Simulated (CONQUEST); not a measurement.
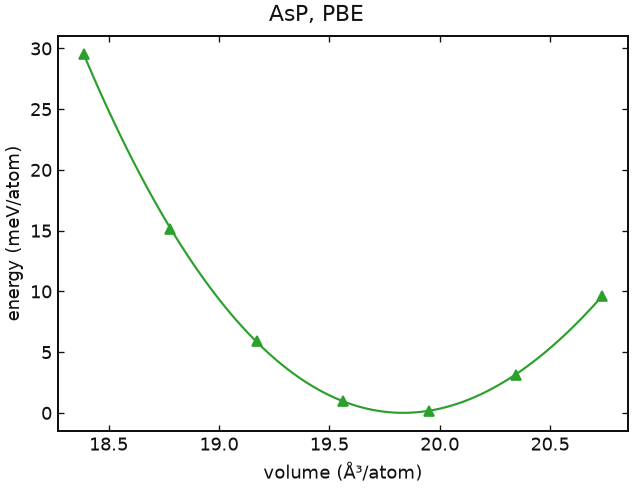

The figure shows the energy against volume for AsP, space group R3m (No. 160).

The given structure:
```yaml
crystal:
  lattice:
    - [3.68526, 0.00000, 0.00000]
    - [0.00000, 6.38307, 0.00000]
    - [0.00000, 0.00000, 9.97882]
  atoms:
    - { symbol: As, position: [0.00000, 0.00000, 0.22748] }
    - { symbol: As, position: [0.00000, 0.33333, 0.89414] }
    - { symbol: As, position: [0.00000, 0.66667, 0.56081] }
    - { symbol: As, position: [0.50000, 0.16667, 0.56081] }
    - { symbol: As, position: [0.50000, 0.50000, 0.22748] }
    - { symbol: As, position: [0.50000, 0.83333, 0.89414] }
    - { symbol: P, position: [0.00000, 0.00000, 0.77252] }
    - { symbol: P, position: [0.00000, 0.33333, 0.43919] }
    - { symbol: P, position: [0.00000, 0.66667, 0.10586] }
    - { symbol: P, position: [0.50000, 0.16667, 0.10586] }
    - { symbol: P, position: [0.50000, 0.50000, 0.77252] }
    - { symbol: P, position: [0.50000, 0.83333, 0.43919] }
```

How it was computed, with CONQUEST 1.3: DFT in numerical atomic orbitals with pseudopotentials, no spin polarisation; energies at scaled volumes of the given cell, shape and fractions fixed, counted from the fit's minimum, third-order Birch-Murnaghan fit. Level: PBE.

- k mesh: 7×4×3
- occupations: Fermi–Dirac
- smearing width: 0.05 eV
- potentials: PseudoDojo NC PBE
- program settings: basis DZP, grid points 36,60,96

From this curve and the settings, what does the calculation give for the pressure at the same points?

The pressure falls from 7.02 GPa at volume 18.39 Å³/atom to −3.30 GPa at 20.73 Å³/atom, and changes sign near 19.84 Å³/atom.

```
volume (Å³/atom)  pressure (GPa)
           18.39            7.02
           18.78            4.82
           19.17            2.79
           19.56            1.19
           19.95           -0.49
           20.34           -1.93
           20.73           -3.30
```

Limits of the calculation: shape and atomic fractions are frozen while scaling, which makes layered, chain and framework solids too stiff.

Cost: the PBE equation of state behind this needed 9.1 min of wall time on one thread of Intel Xeon 6975P-C (Granite Rapids). The host was shared, so the time is rough.
